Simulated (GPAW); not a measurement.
# Near-edge structure at the I K edge of Ag3SI (Pm-3m), part 2 of 2

What does one-electron theory with a core hole give for the I K edge of Ag3SI (Pm-3m)?

GPAW 26.7.0; X-ray absorption from dipole matrix elements to empty bands, plane-wave PAW LDA.

So far. Step 2 (The field without a hole): The mesh shows a gap of 0.73 eV, so the hole is first treated in a charged cell, without the excited electron. Step 3 (Spectrum without a core hole, I atom 1): Main maxima below 26 eV (height): 6.2 eV (1.02) and 21.0 eV (1.24). A K edge sees empty p states on the absorber.

### Step 5. Spectrum with FCH, I atom 1

The holes are 6.9 Å apart. In GPAW the data set carries the hole's charge, so charge=0 means a charged cell and charge=-1 a neutral one. The excited electron is left out and a uniform background balances the charge. After the field has converged, empty bands are computed with the density fixed and the dipole matrix elements are summed.

xas.py reads:

```python
import numpy as np
from ase import Atoms
from ase.parallel import parprint, paropen
from gpaw import GPAW, PW, FermiDirac, Mixer, MixerDif, setup_paths
from gpaw.test import gen
setup_paths.insert(0, '.')
gen('I', name='fch1s', xcname='LDA', corehole=(1, 0, 1), write_xml=True)
from gpaw.mpi import world
world.barrier()

atoms = Atoms('I2Ag6S2',
    cell=[[4.89, 0, 4.89],
     [0, 4.89, 4.89],
     [-4.89, 0, 4.89]],
    scaled_positions=[[0, 0, 0],
     [0.5, 0, 0.5],
     [0.5, 0, 0],
     [0, 0, 0.5],
     [0, 0.5, 0],
     [0.5, 0.5, 0.5],
     [0, 0.5, 0.5],
     [0.5, 0.5, 0],
     [0.25, 0.5, 0.75],
     [0.75, 0.5, 0.25]],
    pbc=True)
atoms.calc = calc = GPAW(legacy_gpaw=True, mode=PW(430), xc='LDA', setups={0: 'fch1s'},
    kpts={'size': (4, 4, 4), 'gamma': True}, occupations=FermiDirac(0.02),
    charge=0, mixer=Mixer(0.1, 5, 50), maxiter=150,
    convergence={'density': 0.0001}, txt='scf.txt')
energy = atoms.get_potential_energy() + calc.get_reference_energy()
ef = calc.get_fermi_level()
out = dict(energy=energy, fermi=ef, forces=atoms.get_forces().tolist())
parprint(f'all-electron energy {energy:.4f} eV, Fermi level {ef:.4f} eV')
ev = np.array([[calc.get_eigenvalues(k, s) for k in range(len(calc.get_ibz_k_points()))] for s in range(calc.get_number_of_spins())])
out['homo'], out['lumo'], out['counts'] = ev[ev < ef].max(), ev[ev > ef].min(), sorted(set((ev < ef).sum((0, 2)).tolist()))
out['filled'] = (ev[:, 0] < ef).sum(1).tolist()

from ase.units import Ha
from gpaw.xas import dipole_matrix_elements
nb = int(calc.get_number_of_electrons() / 2) + 142
top, nb = nb, nb + 8 + nb // 12
nscf = calc.fixed_density(kpts={'size': (4, 4, 4), 'gamma': True}, nbands=nb,
    convergence={'bands': top, 'eigenstates': 1e-5}, maxiter=60, txt='nscf.txt')
cell = atoms.cell.array
ops = [cell.T @ U.T @ np.linalg.inv(cell.T) for U in nscf.wfs.kd.symmetry.op_scc]
filled = [64]  # bands filled in the ground state, by spin
E = np.arange(-6, 34, 0.1)
fwhm = np.interp(E, [4, 25], [10.6, 10.6])
Y, X, zero, highest = 0, 0, 1e9, 1e9
for spin in range(nscf.get_number_of_spins()):
    wfs = nscf.wfs
    A = dipole_matrix_elements(wfs.setups[0])
    eps = np.zeros((wfs.kd.nibzkpts, nb))
    d = np.zeros((3, A.shape[1], wfs.kd.nibzkpts, nb), complex)
    for kpt in wfs.kpt_u:
        if kpt.s == spin and 0 in kpt.P_ani:
            eps[kpt.k] = kpt.eps_n * Ha
            d[:, :, kpt.k] = (kpt.weight * wfs.nspins / 2) ** 0.5 * np.inner(A, kpt.P_ani[0])
    world.sum(eps)
    world.sum(d)
    T = np.einsum('amkn,bmkn->abkn', d, d.conj()).real
    T = sum(np.einsum('ai,ijkn,bj->abkn', R, T, R) for R in ops) / len(ops)
    empty = np.ones_like(eps, bool) & (np.arange(nb) >= filled[spin])
    zero, highest = min(zero, eps[empty].min()), min(highest, eps[:, top - 1].min())
    lines = [(eps, T, empty)] if spin == 0 else lines + [(eps, T, empty)]
for eps, T, empty in lines:
    f = np.einsum('aakn->akn', T).reshape(3, -1)
    x = eps.ravel() - zero
    w = np.interp(x, E, fwhm) / 2.35482
    g = np.exp(-0.5 * ((E[:, None] - x) / w) ** 2) / (w * (2 * np.pi) ** 0.5)
    Y = Y + (f * empty.ravel()) @ g.T
    X = X + (f * ~empty.ravel()) @ g.T
out.update(E=E.round(2).tolist(), xas=Y.tolist(), xes=X.tolist(), zero=zero, valid=highest - zero, nk=len(eps), nb=nb)
for i in range(0, len(E), 10):
    parprint(f'{E[i]:7.2f}', *(f'{v:10.3e}' for v in Y[:, i]))
import json
with paropen('out.json', 'w') as f:
    json.dump(out, f)
```

On the command line:

```console
$ OMP_NUM_THREADS=1 mpirun -n 4 gpaw python xas.py
```

Numbers of over 12 decimals in the logs are rounded to 6 here.

What it wrote:

```text
Input parameters:
  convergence: {density: 0.0001}
  kpts: {gamma: True,
         size: (4, 4, 4)}
  maxiter: 150
  mixer: {backend: pulay,
          beta: 0.1,
          method: separate,
          nmaxold: 5,
          weight: 50}
  mode: {ecut: 430.0,
         name: pw}
  occupations: {fixmagmom: False,
                name: fermi-dirac,
                width: 0.02}
  setups: {0: fch1s}

Initialize ...

[... PAW data sets ...]

Reference energy: -1241960.089926  # eV

Spin-paired calculation

[... convergence settings ...]
Symmetries present (total): 48
  [... symmetry matrices ...]

64 k-points: 4 x 4 x 4 Monkhorst-Pack grid + [1/8,1/8,1/8]
8 k-points in the irreducible part of the Brillouin zone
       k-points in crystal coordinates                weights
   0:     0.00000000    0.00000000    0.00000000          1/64
   1:     0.25000000    0.25000000    0.00000000          8/64
   2:     0.25000000    0.25000000    0.25000000          6/64
   3:     0.50000000    0.25000000    0.00000000         12/64
   4:     0.50000000    0.25000000    0.50000000          6/64
   5:     0.50000000    0.50000000    0.00000000          4/64
   6:     0.50000000    0.50000000    0.25000000         24/64
   7:     0.50000000    0.50000000    0.50000000          3/64

Wave functions: Plane wave expansion
  Cutoff energy: 430.000 eV
  Number of coefficients (min, max): 4693, 4766
  Pulay-stress correction: 0.000000 eV/Ang^3 (de/decut=0.000000)
  Using FFTW library
  Wavefunction extrapolation:
    Improved wavefunction reuse through dual PAW basis

Occupation numbers: Fermi-Dirac:
  width: 0.0200  # eV

Eigensolver
   Davidson(niter=2)

Densities:
  Coarse grid: 35*35*35 grid
  Fine grid: 70*70*70 grid
  Total Charge: 1.000000

Density mixing:
  Method: separate
  Backend: pulay
  Linear mixing parameter: 0.1
  old densities: 5
  Width of damping distribution: 1.1
  Damping of long wavelength oscillations: 50

[... Hamiltonian set-up ...]
Number of atoms: 10
Number of atomic orbitals: 88
Number of bands in calculation: 81
Number of valence electrons: 128
Bands to converge: occupied

... initialized

Initializing position-dependent things.

Density initialized from atomic densities
Creating initial wave functions:
  81 bands from LCAO basis set

         S     Ag    S

         Ag          Ag
             I

               Ag
       Ag          Ag

             I

Atomic positions and initial magnetic moments

Positions:
   0 I      0.000000    0.000000    0.000000    ( 0.0000,  0.0000,  0.0000)
   1 I      0.000000    0.000000    4.890000    ( 0.0000,  0.0000,  0.0000)
   2 Ag     2.445000    0.000000    2.445000    ( 0.0000,  0.0000,  0.0000)
   3 Ag    -2.445000    0.000000    2.445000    ( 0.0000,  0.0000,  0.0000)
   4 Ag     0.000000    2.445000    2.445000    ( 0.0000,  0.0000,  0.0000)
   5 Ag     0.000000    2.445000    7.335000    ( 0.0000,  0.0000,  0.0000)
   6 Ag    -2.445000    2.445000    4.890000    ( 0.0000,  0.0000,  0.0000)
   7 Ag     2.445000    2.445000    4.890000    ( 0.0000,  0.0000,  0.0000)
   8 S     -2.445000    2.445000    7.335000    ( 0.0000,  0.0000,  0.0000)
   9 S      2.445000    2.445000    7.335000    ( 0.0000,  0.0000,  0.0000)

Unit cell:
           periodic     x           y           z      points  spacing
  1. axis:    yes    4.890000    0.000000    4.890000    35     0.1613
  2. axis:    yes    0.000000    4.890000    4.890000    35     0.1397
  3. axis:    yes   -4.890000    0.000000    4.890000    35     0.1613

  Lengths:   6.915504   6.915504   6.915504
  Angles:   60.000000  90.000000  60.000000

Effective grid spacing dv^(1/3) = 0.1760

iter:   1   -54.058802
iter:   2   -52.796238   -1.67  -1.47
iter:   3   -51.354457   -1.59  -1.56
iter:   4   -51.371784   -3.44  -1.82
iter:   5   -51.330482c  -2.93  -1.84
iter:   6   -51.256589   -2.37  -2.30
iter:   7   -51.222707   -3.60  -2.42
iter:   8   -51.222503c  -5.23  -3.19
iter:   9   -51.222261c  -5.53  -3.23
iter:  10   -51.222236c  -5.82  -3.55
iter:  11   -51.222219c  -7.02  -3.76
iter:  12   -51.222224c  -6.91  -3.83
iter:  13   -51.222228c  -7.17  -4.05c
iter:  14   -51.222224c  -7.30  -4.05c
iter:  15   -51.222223c  -7.77c -4.34c

Converged after 15 iterations.

Dipole moment: (-0.000000, -0.000000, -0.000000) |e|*Ang

Energy contributions relative to reference atoms: (reference = -1241960.089926)

Kinetic:        -10.789811
Potential:      -11.369611
External:        +0.000000
XC:             -29.558547
Entropy (-ST):   -0.000000
Local:           +0.495746
SIC:             +0.000000
--------------------------
Free energy:    -51.222223
Extrapolated:   -51.222223

Showing only first 2 kpts
 Kpt  Band  Eigenvalues  Occupancy
  0    62      4.06558    2.00000
  0    63      4.06558    2.00000
  0    64      5.66680    0.00000
  0    65      7.02064    0.00000

  1    62      4.18008    2.00000
  1    63      4.52948    2.00000
  1    64      6.60742    0.00000
[...]
Fermi level: 5.34861

Gap: 0.672 eV
Transition (v -> c):
  (s=0, k=7, n=63, [0.50, 0.50, 0.50]) -> (s=0, k=0, n=64, [0.00, 0.00, 0.00])
Direct/indirect transitions are different
Direct gap: 0.957 eV
Transition at: (s=0, k=7, n=63, [0.50, 0.50, 0.50])

Forces in eV/Ang:
  0 I     0.00000    0.00000   -0.00000
  1 I    -0.00000   -0.00000    0.00000
  2 Ag    0.00000    0.00000    0.00000
  3 Ag   -0.00000   -0.00000    0.00000
  4 Ag    0.00000    0.00000    0.00000
  5 Ag    0.00000    0.00000    0.00000
  6 Ag   -0.00000   -0.00000    0.00000
  7 Ag   -0.00000   -0.00000    0.00000
  8 S     0.00000   -0.00000   -0.00000
  9 S     0.00000   -0.00000    0.00000
Scalar-relativistic atomic LDA calculation for I (Iodine, Z=53)
Core hole in 1s state (1s occupation: 1.0)
750 radial gridpoints.
|------------------------------------------------|
|------------------------------------------------|
[... the atom generator's iteration count ...]

Energy contributions:
-------------------------
Kinetic:    +6122.337020
XC:          -158.436871
Potential: -11848.945590
-------------------------
Total:      -5885.045442

state      eigenvalue         ekin         rmax
-----------------------------------------------
1s^1.0 : -1235.479248  1558.881546        0.018
2s^2.0 :  -194.227676   332.768299        0.098
2p^6.0 :  -176.385834   315.932535        0.078
3s^2.0 :   -40.048578    97.717994        0.281
3p^6.0 :   -33.997316    91.257609        0.273
3d^10.0:   -24.456570    83.951423        0.226
4s^2.0 :    -7.509159    28.387027        0.665
4p^6.0 :    -5.547526    24.767986        0.694
4d^10.0:    -2.566635    18.548124        0.747
5s^2.0 :    -1.064829     5.303220        1.617
5p^5.0 :    -0.632163     3.671630        1.866
-----------------------------------------------
(units: Bohr and Hartree)

Generating PAW setup
Kinetic energy of the core from tauc = 6268.575214260006
Cutoffs:
rc(s)=2.200
rc(p)=2.200
rc(d)=2.200
rc(vbar)=1.980
rc(comp)=2.200
rc(nct)=2.200

Kinetic energy of the core states: 6093.372428
Charge: 1.0
Core electrons: 45.0
Valence electrons: 7.0
Pseudo-core charge: 1.386204
Shape function alpha=2.066
Pseudo-electron charge 9.516653
state    eigenvalue         norm
--------------------------------
5s(2) :    -1.064829     1.384043
*s    :    -0.064829
5p(5) :    -0.632163     1.072473
*p    :     0.367837
*d    :     0.000000
--------------------------------

Diagonalizing with gridspacing h=0.050

state   all-electron     PAW
-------------------------------
5s:      -1.064829    -1.065317
5p:      -0.632163    -0.632599
*d:                   -0.158254
*f:                   -0.020468
-------------------------------
all-electron energy -1242011.3121 eV, Fermi level 5.3486 eV
[...]
31.00  1.028e-08  1.028e-08  1.028e-08
  32.00  1.020e-08  1.020e-08  1.020e-08
  33.00  1.008e-08  1.008e-08  1.008e-08
```

Elapsed: 85 s, on 4 MPI ranks of Arm Neoverse V2, shared host; peak memory 0.41 GiB.

The I K spectrum, I atom 1, full core hole (charged cell) (energy from the lowest empty level; intensity scaled to a mean of 1 over the first 20 eV):

| E (eV) | intensity |
| --- | --- |
| -2.0 | 0.32 |
| -0.5 | 0.46 |
| 1.0 | 0.61 |
| 2.5 | 0.74 |
| 4.0 | 0.84 |
| 5.5 | 0.90 |
| 7.0 | 0.92 |
| 8.5 | 0.93 |
| 10.0 | 0.95 |
| 11.5 | 1.00 |
| 13.0 | 1.08 |
| 14.5 | 1.16 |
| 16.0 | 1.24 |
| 17.5 | 1.30 |
| 19.0 | 1.34 |
| 20.5 | 1.34 |
| 22.0 | 1.32 |
| 23.5 | 1.28 |
| 25.0 | 1.23 |
| 26.5 | 1.19 |
| 28.0 | 1.15 |
| 29.5 | 1.12 |
| 31.0 | 1.10 |

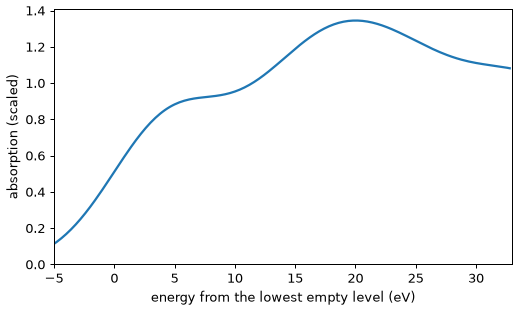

The I K edge, I atom 1, full core hole (charged cell): main maxima at 20.0 eV.

Main maxima below 27 eV (height): 20.0 eV (1.35). 

### Step 6. Spectrum with FCH, I atom 1

A test of how far the result depends on this setting.

Changed against the first core-hole run: k-point spacing of the spectrum to 0.612.

xas.py: that of step 5 with these lines changed.

```diff
@@ -41,3 +41,3 @@
 top, nb = nb, nb + 8 + nb // 12
-nscf = calc.fixed_density(kpts={'size': (4, 4, 4), 'gamma': True}, nbands=nb,
+nscf = calc.fixed_density(kpts={'size': (3, 3, 3), 'gamma': True}, nbands=nb,
     convergence={'bands': top, 'eigenstates': 1e-5}, maxiter=60, txt='nscf.txt')
```

What it wrote:

```text
Input parameters:
  convergence: {density: 0.0001}
  kpts: {gamma: True,
         size: (4, 4, 4)}
  maxiter: 150
  mixer: {backend: pulay,
          beta: 0.1,
          method: separate,
          nmaxold: 5,
          weight: 50}
  mode: {ecut: 430.0,
         name: pw}
  occupations: {fixmagmom: False,
                name: fermi-dirac,
                width: 0.02}
  setups: {0: fch1s}

Initialize ...

[...]
*p    :     0.367837
*d    :     0.000000
--------------------------------

Diagonalizing with gridspacing h=0.050

state   all-electron     PAW
-------------------------------
5s:      -1.064829    -1.065317
5p:      -0.632163    -0.632599
*d:                   -0.158254
*f:                   -0.020468
-------------------------------
all-electron energy -1242011.3121 eV, Fermi level 5.3486 eV
[...]
32.00  1.021e-08  1.021e-08  1.021e-08
  33.00  1.011e-08  1.011e-08  1.011e-08
[key lines of the parts left out:]
Converged after 15 iterations.
Dipole moment: (-0.000000, -0.000000, -0.000000) |e|*Ang
Free energy:    -51.222223
Fermi level: 5.34861
```

Run time: 56 s. Hardware: 4 MPI ranks; peak memory 0.39 GiB.

These settings depart from the first run's and aren't meant as converged.

Against the first run the r.m.s. difference is 0 %. The highest intensity below 24 eV stays at 20.0 eV.

| E (eV) | first run | this run |
| --- | --- | --- |
| -2.0 | 0.32 | 0.32 |
| -0.5 | 0.46 | 0.46 |
| 1.0 | 0.61 | 0.61 |
| 2.5 | 0.74 | 0.75 |
| 4.0 | 0.84 | 0.84 |
| 5.5 | 0.90 | 0.90 |
| 7.0 | 0.92 | 0.92 |
| 8.5 | 0.93 | 0.93 |
| 10.0 | 0.95 | 0.95 |
| 11.5 | 1.00 | 1.00 |
| 13.0 | 1.08 | 1.07 |
| 14.5 | 1.16 | 1.16 |
| 16.0 | 1.24 | 1.24 |
| 17.5 | 1.30 | 1.30 |
| 19.0 | 1.34 | 1.34 |
| 20.5 | 1.34 | 1.34 |
| 22.0 | 1.32 | 1.32 |
| 23.5 | 1.28 | 1.28 |
| 25.0 | 1.23 | 1.23 |
| 26.5 | 1.19 | 1.19 |
| 28.0 | 1.15 | 1.15 |
| 29.5 | 1.12 | 1.12 |
| 31.0 | 1.10 | 1.10 |

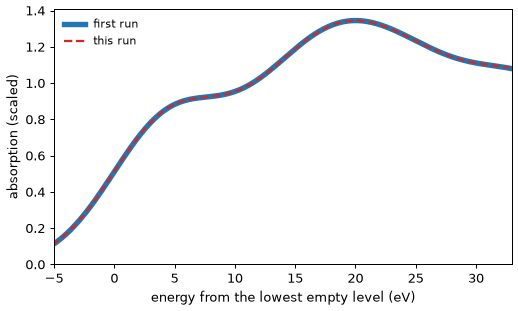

This run beside the first core-hole run.

### Step 7. With and without the hole

Both curves are counted from their own zero, so only the shift of weight within the empty states shows.

| E (eV) | no hole | FCH |
| --- | --- | --- |
| -2.0 | 0.36 | 0.32 |
| -1.0 | 0.47 | 0.41 |
| 0.0 | 0.59 | 0.51 |
| 1.0 | 0.70 | 0.61 |
| 2.0 | 0.81 | 0.70 |
| 3.0 | 0.90 | 0.78 |
| 4.0 | 0.97 | 0.84 |
| 5.0 | 1.01 | 0.88 |
| 6.0 | 1.02 | 0.91 |
| 7.0 | 1.02 | 0.92 |
| 8.0 | 1.00 | 0.93 |
| 9.0 | 0.98 | 0.94 |
| 10.0 | 0.97 | 0.95 |
| 11.0 | 0.96 | 0.98 |
| 12.0 | 0.97 | 1.02 |
| 13.0 | 0.99 | 1.08 |
| 14.0 | 1.03 | 1.13 |
| 15.0 | 1.07 | 1.19 |
| 16.0 | 1.11 | 1.24 |
| 17.0 | 1.15 | 1.29 |
| 18.0 | 1.19 | 1.32 |
| 19.0 | 1.22 | 1.34 |
| 20.0 | 1.23 | 1.35 |
| 21.0 | 1.24 | 1.34 |
| 22.0 | 1.24 | 1.32 |
| 23.0 | 1.22 | 1.30 |
| 24.0 | 1.20 | 1.27 |
| 25.0 | 1.17 | 1.23 |
| 26.0 | 1.14 | 1.20 |
| 27.0 | 1.11 | 1.17 |
| 28.0 | 1.08 | 1.15 |
| 29.0 | 1.06 | 1.13 |
| 30.0 | 1.04 | 1.11 |
| 31.0 | 1.03 | 1.10 |
| 32.0 | 1.02 | 1.09 |

With each curve scaled to its own mean, the area from −2 to 6 eV with the hole is 5.4 against 6.1, and the centre of weight from −1 to 20 eV moves by +0.6 eV (first and strongest maxima below 20 eV: 6.2 eV (1.02) without the hole, no clear maximum with it): the weight at the onset falls, probably as the absorber's own filled states drop away from the neighbours' empty ones and mix less with them.

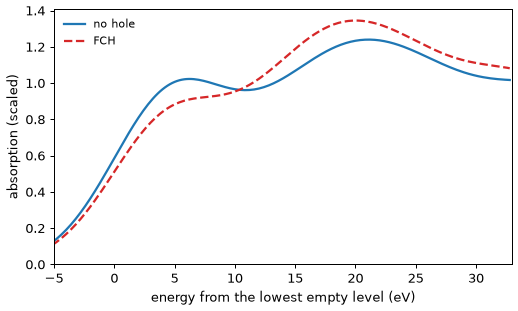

The I K edge with and without the core hole, each from its own zero; the highest intensity below 24 eV lies at 20.0 eV with the hole.

### Step 8. What came out

```yaml
absorber_and_edge: I K, atom 1 of the ground-state input (counted from 1)
surroundings: 12 Ag at 3.46 Å (cuboctahedral, site symmetry m-3m)
highest_intensity_below_24_ev: 20.0 eV above the zero, height 1.35
```

In words: The I K edge of atom 1, with 12 Ag at 3.46 Å (cuboctahedral, site symmetry m-3m), has its highest intensity of the first 24 eV at 20.0 eV above the zero, 1.3 times the mean level of the first 20 eV (Gaussian full width 10.6 eV). With each curve scaled to its own mean, the area from −2 to 6 eV with the hole is 5.4 against 6.1, and the centre of weight from −1 to 20 eV moves by +0.6 eV (first and strongest maxima below 20 eV: 6.2 eV (1.02) without the hole, no clear maximum with it): the weight at the onset falls, probably as the absorber's own filled states drop away from the neighbours' empty ones and mix less with them. The script folds with a Gaussian, whereas the core hole's own line is a Lorentzian, so the onset is too steep and the first peak too high. Lifetime broadening is put in by hand, and intensities beyond about 20 eV depend on it and on the partial waves. The structure is a published determination, not relaxed.

[Banner, clock and machine lines of the logs are left out without a mark of their own.]

[Logs are printed without paths, hosts, clocks, repeated set-up lines and the standing remarks that a program may print on its own settings, such as how far it seeks lower states.]

[Hosts, paths, dates, database ids (printed as entryN), source tags and the programs' standing remarks are cut or masked in the printed files.]

[Lists of maxima count a maximum above −3 eV only where it reaches 4 % of the highest in the window and stands out from its surroundings by 2 % of it (1.5 % where it reaches 55 %); shoulders and weaker maxima are passed over, and of the rest the first, up to two pre-edge ones and the few strongest are named.]
